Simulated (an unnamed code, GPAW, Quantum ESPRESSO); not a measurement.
# Bands by layer and vacuum level of the (111) face of fcc Al (9-atom slab), part 6 of 8

Wanted: the bands by layer, the work function or ionisation potential, and valence spectra of the (111) face of fcc Al (9-atom slab).

What experiments report for this system:
- Work function, clean Al(111): 4.24 eV (quoted literature experimental value). Quoted in “Microstructure, Corrosion and Mechanical Properties of TiC Particles/Al-5Mg Composite Fillers for Tungsten Arc Welding of 5083 Aluminum Alloy”, 2019, pmc:6766326.

unnamed code, Quantum ESPRESSO 7.5 and GPAW 26.7.0; DFT, PBE, plane-wave PAW, default files, scalar-relativistic (the session's first sound run).

So far, work function, upper face (eV): step 3 (relaxing the atoms, PBE) 4.04; step 4 (bands by layer, PBE) 4.08; step 5 (core levels by total-energy differences, PBE) 4.07; step 7 (Quantum ESPRESSO: planar potential) 4.08.

**9. Quantum ESPRESSO: bands**

Level of this step: DFT, PBE, plane waves, ultrasoft GBRV pseudopotentials, scalar-relativistic (Quantum ESPRESSO).

The bands are solved at chosen points on the fixed potential, and their plane-wave coefficients give each state's share by layer.

Input file bands.in:

```
&control
  calculation = 'bands'
  prefix = 'pes'
  outdir = './tmp'
  pseudo_dir = './pp'
  verbosity = 'high'
/
&system
  ibrav = 0
  nat = 9
  ntyp = 1
  ecutwfc = 40.0
  ecutrho = 200.0
  occupations = 'smearing'
  nbnd = 24
  smearing = 'fd'
  degauss = 0.00367
/
&electrons
  conv_thr = 5.4e-08
  mixing_beta = 0.3
  electron_maxstep = 120
  mixing_mode = 'local-TF'
  diago_full_acc = .true.
/
ATOMIC_SPECIES
Al 26.9815 al_pbe_v1.uspp.F.UPF
CELL_PARAMETERS angstrom
 2.863506692 0.000000000 0.000000000
 1.431753346 2.479869539 0.000000000
 0.000000000 0.000000000 34.704347389
ATOMIC_POSITIONS crystal
Al -0.000000000 0.000000000 0.767743741
Al 0.333333333 0.333333333 0.700271758
Al 0.666666667 0.666666667 0.634142854
Al 0.000000000 0.000000000 0.567370333
Al 0.333333333 0.333333333 0.500000000
Al 0.666666667 0.666666667 0.432629667
Al 0.000000000 -0.000000000 0.365857145
Al 0.333333333 0.333333333 0.299728242
Al 0.666666667 0.666666667 0.232256259
K_POINTS crystal
48
 -0.33333333 0.33333333 0.00000000 1
 -0.36666667 0.31666667 0.00000000 1
 -0.40000000 0.30000000 0.00000000 1
 -0.43333333 0.28333333 0.00000000 1
 -0.46666667 0.26666667 0.00000000 1
 0.50000000 0.25000000 0.00000000 1
 ! [... 40 more points ...]
 -0.36666667 0.26666667 0.00000000 1
 -0.35000000 0.30000000 0.00000000 1
```

Run with:

```sh
$ OMP_NUM_THREADS=1 mpirun -n 4 pw.x -nk 4 -in bands.in > bands.out
```

Output:

```text
[banner, memory and clock lines left out]
Program PWSCF v.7.5 starts

          URL

     Atomic positions and unit cell read from directory:
     ./tmp/pes.save/

     Message from routine setup:
     using ibrav=0 with symmetry is DISCOURAGED, use correct ibrav instead

     G-vector sticks info

     bravais-lattice index     =            0
     lattice parameter (alat)  =       5.4112  a.u.
     unit-cell volume          =    1663.0585 (a.u.)^3
     number of atoms/cell      =            9
     number of atomic types    =            1
     number of electrons       =        27.00
     number of Kohn-Sham states=           24
     kinetic-energy cutoff     =      40.0000  Ry
     charge density cutoff     =     200.0000  Ry
     Exchange-correlation= SLA  PW   PBE  PBE
                           (   1   4   3   4   0   0   0)

     celldm(1)=   5.411243  celldm(2)=   0.000000  celldm(3)=   0.000000
     celldm(4)=   0.000000  celldm(5)=   0.000000  celldm(6)=   0.000000

     crystal axes: (cart. coord. in units of alat)
               a(1) = (   1.000000   0.000000   0.000000 )
               a(2) = (   0.500000   0.866025   0.000000 )
               a(3) = (   0.000000   0.000000  12.119527 )

     reciprocal axes: (cart. coord. in units 2 pi/alat)
               b(1) = (  1.000000 -0.577350  0.000000 )
               b(2) = (  0.000000  1.154701  0.000000 )
               b(3) = (  0.000000  0.000000  0.082511 )

     PseudoPot. # 1 for Al read from file:
     ./pp/al_pbe_v1.uspp.F.UPF
     Pseudo is Ultrasoft + core correction, Zval =  3.0
     Generated by new atomic code, or converted to UPF format
     Using radial grid of  893 points,  3 beta functions with:
                l(1) =   0
                l(2) =   1
                l(3) =   2
     Q(r) pseudized with  8 coefficients,  rinner =    0.900   0.900   0.900
                                                       0.900   0.900

     atomic species   valence    mass     pseudopotential
     Al                3.00    26.98150     Al( 1.00)

     12 Sym. Ops., with inversion, found ( 6 have fractional translation)

                                    s                        frac. trans.

      isym =  1     identity

 cryst.   s( 1) = (     1          0          0      )
                  (     0          1          0      )
                  (     0          0          1      )

 cart.    s( 1) = (  1.0000000  0.0000000  0.0000000 )
                  (  0.0000000  1.0000000  0.0000000 )
                  (  0.0000000  0.0000000  1.0000000 )

      isym =  2     180 deg rotation - cart. axis [1,0,0]

 cryst.   s( 2) = (     1          0          0      )    f =(  0.3333333 )
                  (     1         -1          0      )       (  0.3333333 )
                  (     0          0         -1      )       (  0.0000000 )

 cart.    s( 2) = (  1.0000000  0.0000000  0.0000000 )    f =(  0.5000000 )
                  (  0.0000000 -1.0000000  0.0000000 )       (  0.2886751 )
                  (  0.0000000  0.0000000 -1.0000000 )       (  0.0000000 )

      isym =  3     120 deg rotation - cryst. axis [0,0,1]

 cryst.   s( 3) = (    -1          1          0      )
                  (    -1          0          0      )
                  (     0          0          1      )

 cart.    s( 3) = ( -0.5000000 -0.8660254  0.0000000 )
                  (  0.8660254 -0.5000000  0.0000000 )
                  (  0.0000000  0.0000000  1.0000000 )

      isym =  4     120 deg rotation - cryst. axis [0,0,-1]

 cryst.   s( 4) = (     0         -1          0      )
                  (     1         -1          0      )
                  (     0          0          1      )

 cart.    s( 4) = ( -0.5000000  0.8660254  0.0000000 )
                  ( -0.8660254 -0.5000000  0.0000000 )
                  (  0.0000000  0.0000000  1.0000000 )

      isym =  5     180 deg rotation - cryst. axis [0,1,0]

 cryst.   s( 5) = (     0         -1          0      )    f =(  0.3333333 )
                  (    -1          0          0      )       (  0.3333333 )
                  (     0          0         -1      )       (  0.0000000 )

 cart.    s( 5) = ( -0.5000000 -0.8660254  0.0000000 )    f =(  0.5000000 )
                  ( -0.8660254  0.5000000  0.0000000 )       (  0.2886751 )
                  (  0.0000000  0.0000000 -1.0000000 )       (  0.0000000 )

      isym =  6     180 deg rotation - cryst. axis [1,1,0]

 cryst.   s( 6) = (    -1          1          0      )    f =(  0.3333333 )
                  (     0          1          0      )       (  0.3333333 )
                  (     0          0         -1      )       (  0.0000000 )

 cart.    s( 6) = ( -0.5000000  0.8660254  0.0000000 )    f =(  0.5000000 )
                  (  0.8660254  0.5000000  0.0000000 )       (  0.2886751 )
                  (  0.0000000  0.0000000 -1.0000000 )       (  0.0000000 )

      isym =  7     inversion

 cryst.   s( 7) = (    -1          0          0      )    f =(  0.3333333 )
                  (     0         -1          0      )       (  0.3333333 )
                  (     0          0         -1      )       (  0.0000000 )

 cart.    s( 7) = ( -1.0000000 -0.0000000  0.0000000 )    f =(  0.5000000 )
                  (  0.0000000 -1.0000000  0.0000000 )       (  0.2886751 )
                  (  0.0000000  0.0000000 -1.0000000 )       (  0.0000000 )

      isym =  8     inv. 180 deg rotation - cart. axis [1,0,0]

 cryst.   s( 8) = (    -1          0          0      )
                  (    -1          1          0      )
                  (     0          0          1      )

 cart.    s( 8) = ( -1.0000000 -0.0000000  0.0000000 )
                  (  0.0000000  1.0000000  0.0000000 )
                  (  0.0000000  0.0000000  1.0000000 )

      isym =  9     inv. 120 deg rotation - cryst. axis [0,0,1]

 cryst.   s( 9) = (     1         -1          0      )    f =(  0.3333333 )
                  (     1          0          0      )       (  0.3333333 )
                  (     0          0         -1      )       (  0.0000000 )

 cart.    s( 9) = (  0.5000000  0.8660254  0.0000000 )    f =(  0.5000000 )
                  ( -0.8660254  0.5000000  0.0000000 )       (  0.2886751 )
                  (  0.0000000  0.0000000 -1.0000000 )       (  0.0000000 )

      isym = 10     inv. 120 deg rotation - cryst. axis [0,0,-1]

 cryst.   s(10) = (     0          1          0      )    f =(  0.3333333 )
                  (    -1          1          0      )       (  0.3333333 )
                  (     0          0         -1      )       (  0.0000000 )

 cart.    s(10) = (  0.5000000 -0.8660254  0.0000000 )    f =(  0.5000000 )
                  (  0.8660254  0.5000000  0.0000000 )       (  0.2886751 )
[...]
k(   47) = (  -0.3666667   0.2666667   0.0000000), wk =   0.0416667
        k(   48) = (  -0.3500000   0.3000000   0.0000000), wk =   0.0416667

     Dense  grid:    79243 G-vectors     FFT dimensions: (  27,  27, 300)

     Smooth grid:    56641 G-vectors     FFT dimensions: (  24,  24, 270)

     The potential is recalculated from file :
     ./tmp/pes.save/charge-density

     negative rho (up, down):  1.758E-04 0.000E+00
     Starting wfcs are   36 randomized atomic wfcs

     Band Structure Calculation
     Davidson diagonalization with overlap

     Computing kpt #:     1  of    12 on this pool

     Computing kpt #:     2  of    12 on this pool

     Computing kpt #:     3  of    12 on this pool

     Computing kpt #:     4  of    12 on this pool

     Computing kpt #:     5  of    12 on this pool

     Computing kpt #:     6  of    12 on this pool

     Computing kpt #:     7  of    12 on this pool

     Computing kpt #:     8  of    12 on this pool

     Computing kpt #:     9  of    12 on this pool

     Computing kpt #:    10  of    12 on this pool

     Computing kpt #:    11  of    12 on this pool

     Computing kpt #:    12  of    12 on this pool

     ethr =  2.00E-10,  avg # of iterations = 54.5

     End of band structure calculation

          k =-0.3333 0.5774 0.0000 (  7080 PWs)   bands (ev):

    -0.0903  -0.0848  -0.0848   0.0952   0.1023   0.1023   0.4540   0.4540
     0.6037   0.9409   1.0508   1.0508   1.4587   1.6383   1.6383   1.9203
     2.5347   2.5347   3.7346   3.7346   3.9291   4.6695   4.6695   4.8153

          k =-0.3667 0.5774 0.0000 (  7072 PWs)   bands (ev):

    -0.8260  -0.6328  -0.2340   0.2412   0.3032   0.3258   0.4971   0.5131
     0.8590   0.8734   0.9814   1.3283   1.4219   1.5769   1.7977   2.0309
     2.5669   2.6311   3.5374   3.9975   4.0753   4.2328   5.0299   5.1443

          k =-0.4000 0.5774 0.0000 (  7094 PWs)   bands (ev):

    -1.5340  -1.3379  -0.9318  -0.4192   0.2013   0.7149   0.7467   0.9074
     0.9453   0.9890   1.2845   1.3503   1.6451   1.7348   1.8822   2.3675
     2.6177   2.9121   3.6307   3.7459   4.3828   4.5631   4.6872   5.4092

          k =-0.4333 0.5774 0.0000 (  7098 PWs)   bands (ev):

    -2.2081  -2.0100  -1.6001  -1.0800  -0.4411   0.3034   1.0800   1.2254
     1.2841   1.3823   1.4055   1.7079   1.7965   1.9428   2.2627   2.5916
     2.9590   3.1731   3.6964   4.0290   4.1874   4.7834   4.8362   5.1129

          k =-0.4667 0.5774 0.0000 (  7089 PWs)   bands (ev):

    -2.8471  -2.6475  -2.2349  -1.7101  -1.0629  -0.2994   0.5775   1.5040
     1.7266   1.7525   1.8841   1.9009   2.1342   2.2659   2.6438   2.9465
     3.3455   3.5852   3.8203   4.0379   4.2890   4.6234   5.3088   5.6037

          k = 0.5000 0.0000 0.0000 (  7095 PWs)   bands (ev):

    -3.4503  -3.2495  -2.8347  -2.3065  -1.6537  -0.8802   0.0203   1.0566
[...]
k = 0.4667-0.0000 0.0000 (  7099 PWs)   bands (ev):

[...]
k = 0.4333 0.0000 0.0000 (  7105 PWs)   bands (ev):

[...]
k = 0.4000 0.0000 0.0000 (  7131 PWs)   bands (ev):

[...]
k = 0.3667-0.0000 0.0000 (  7109 PWs)   bands (ev):

[...]
k = 0.3333 0.0000 0.0000 (  7119 PWs)   bands (ev):

[...]
k = 0.3000 0.0000 0.0000 (  7137 PWs)   bands (ev):

[...]
k = 0.2667-0.0000 0.0000 (  7137 PWs)   bands (ev):

[...]
k = 0.2333 0.0000 0.0000 (  7127 PWs)   bands (ev):

[...]
k = 0.2000 0.0000 0.0000 (  7163 PWs)   bands (ev):

[...]
k = 0.1667-0.0000 0.0000 (  7169 PWs)   bands (ev):

[...]
k = 0.1333 0.0000 0.0000 (  7195 PWs)   bands (ev):

[...]
k = 0.1000 0.0000 0.0000 (  7229 PWs)   bands (ev):

[...]
k = 0.0667-0.0000 0.0000 (  7241 PWs)   bands (ev):

[...]
k = 0.0333 0.0000 0.0000 (  7235 PWs)   bands (ev):

[...]
k = 0.0000 0.0000 0.0000 (  7225 PWs)   bands (ev):

[...]
k = 0.0278-0.0160 0.0000 (  7245 PWs)   bands (ev):

[...]
k = 0.0556-0.0321 0.0000 (  7243 PWs)   bands (ev):

[...]
k = 0.0833-0.0481 0.0000 (  7221 PWs)   bands (ev):

[...]
k = 0.1111-0.0642 0.0000 (  7213 PWs)   bands (ev):

[...]
k = 0.1389-0.0802 0.0000 (  7179 PWs)   bands (ev):

[...]
k = 0.1667-0.0962 0.0000 (  7163 PWs)   bands (ev):

[...]
k = 0.1944-0.1123 0.0000 (  7165 PWs)   bands (ev):

[...]
k = 0.2222-0.1283 0.0000 (  7139 PWs)   bands (ev):

[...]
k = 0.2500-0.1443 0.0000 (  7129 PWs)   bands (ev):

[...]
k = 0.2778-0.1604 0.0000 (  7113 PWs)   bands (ev):

[...]
k = 0.3056-0.1764 0.0000 (  7124 PWs)   bands (ev):

[...]
k = 0.3333-0.1925 0.0000 (  7100 PWs)   bands (ev):

[...]
k = 0.3611-0.2085 0.0000 (  7084 PWs)   bands (ev):

[...]
k = 0.3889-0.2245 0.0000 (  7052 PWs)   bands (ev):

[...]
k = 0.4167-0.2406 0.0000 (  7046 PWs)   bands (ev):

[...]
k = 0.4444-0.2566 0.0000 (  7016 PWs)   bands (ev):

[...]
k = 0.4722-0.2726 0.0000 (  7028 PWs)   bands (ev):

[...]
k = 0.5000-0.2887 0.0000 (  7028 PWs)   bands (ev):

[...]
k =-0.4833 0.3175 0.0000 (  7022 PWs)   bands (ev):

[...]
k =-0.4667 0.3464 0.0000 (  7022 PWs)   bands (ev):

[...]
k =-0.4500 0.3753 0.0000 (  7048 PWs)   bands (ev):

[...]
k =-0.4333 0.4041 0.0000 (  7070 PWs)   bands (ev):

[...]
k =-0.4167 0.4330 0.0000 (  7064 PWs)   bands (ev):

[...]
k =-0.4000 0.4619 0.0000 (  7068 PWs)   bands (ev):

[...]
k =-0.3833 0.4907 0.0000 (  7082 PWs)   bands (ev):

[...]
0.6073   0.7055   1.1881   1.6665   2.2720   2.3528   2.4929   2.7234
     2.8421   3.1108   3.4560   4.0209   4.5033   5.0552   5.1092   5.1469

          k =-0.3667 0.5196 0.0000 (  7072 PWs)   bands (ev):

    -0.7719  -0.7681  -0.5808  -0.5764  -0.2220  -0.1256   0.3047   0.3711
     0.8776   0.9813   1.4474   1.4842   1.6881   1.9132   2.0736   2.4164
     2.6620   2.7471   3.4416   4.0685   4.2180   4.4556   5.1406   5.2654

          k =-0.3500 0.5485 0.0000 (  7080 PWs)   bands (ev):

    -0.4482  -0.4443  -0.2588  -0.2539   0.0966   0.1931   0.6061   0.6502
     0.7182   0.8895   1.1693   1.3032   1.3091   1.6608   1.8203   2.0705
     2.4618   2.7016   3.5432   3.7928   4.3645   4.4413   4.4482   5.4300

     XML data file, pseudopotentials, collected wavefunctions

```

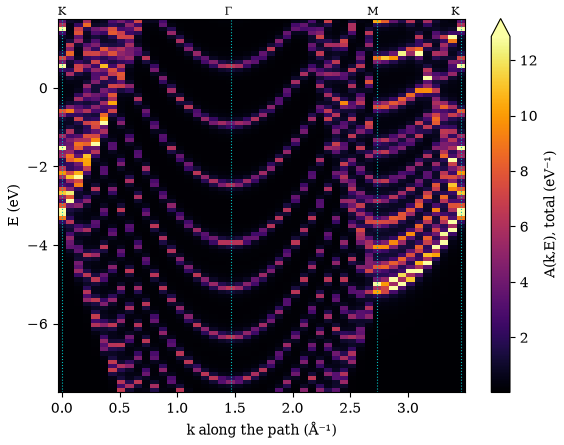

A(k,E), total over k along the path and E. Zero: Fermi level.

Peaks of A(k,E) at the labelled points: for each region the eleven nearest the zero at most, each over 6 % of that point's highest, and the highest may be left out; weight and spread sum the levels within three half widths or 0.3 eV, so near peaks share levels. Peaks of the spectral function, the first 40 of 84 rows:

```tsv
point	weight on	E (eV)	A (1/eV)	weight near the peak	rms spread of levels (eV)
K	total	-2.56	8.316	3	0.071
K	total	-2.22	9.137	3	0.052
K	total	-2.12	14.12	3	0.052
K	total	-1.7	7.741	3	0.085
K	total	-1.52	13.54	4	0.165
K	total	-1.24	7.022	3	0.133
K	total	-0.62	12.61	2	0
K	total	0.58	12.96	3	0.092
K	total	0.76	7.219	3	0.092
K	total	1.5	13.19	3	0.069
K	total	1.64	7.623	3	0.069
K	top	-2.56	2.221	0.816	0.071
K	top	-2.22	2.677	0.762	0.054
K	top	-2.12	3.223	0.762	0.054
K	top	-1.7	1.907	0.571	0.089
K	top	-1.52	2.165	0.732	0.171
K	top	-1.24	1.164	0.471	0.134
K	top	-0.62	4.228	0.674	0
K	top	0.58	3.392	0.695	0.083
K	top	0.76	1.283	0.695	0.083
K	top	1.5	2.773	0.676	0.071
K	top	1.64	1.905	0.676	0.071
K	middle	-2.7	4.861	1.055	0.07
K	middle	-2.56	2.868	1.055	0.07
K	middle	-2.12	5.321	1.07	0.049
K	middle	-1.7	1.593	0.925	0.069
K	middle	-1.52	5.017	1.345	0.157
K	middle	-1.24	2.887	1.176	0.135
K	middle	-0.62	2.034	0.317	0
K	middle	0.58	3.835	1.04	0.097
K	middle	0.76	3.156	1.04	0.097
K	middle	1.5	4.734	0.957	0.062
K	middle	1.64	1.95	0.957	0.062
Γ	total	-7.46	6.383	1	0
Γ	total	-6.34	6.332	1	0
Γ	total	-5.08	6.383	1	0
Γ	total	-3.94	6.337	1	0
Γ	total	-2.46	6.356	1	0
Γ	total	-0.94	6.387	1	0
Γ	total	0.56	6.377	1	0
```

Levels are drawn here with a half width of 0.05 eV, so heights of A(k,E) don't compare between steps with other widths.

(Part 6 of 8 ends here.)

[Logs are printed without paths, hosts, clocks, repeated set-up lines and the standing remarks that a program may print on its own settings, such as how far it seeks lower states.]

[Hosts, paths, dates, database ids (printed as entryN), source tags and the programs' standing remarks are cut or masked in the printed files.]

[Maps of the electrostatic potential energy from the unnamed code leave out the sawtooth potential of an applied field or a dipole correction, so their vacuum need not be flat; work functions include it.]
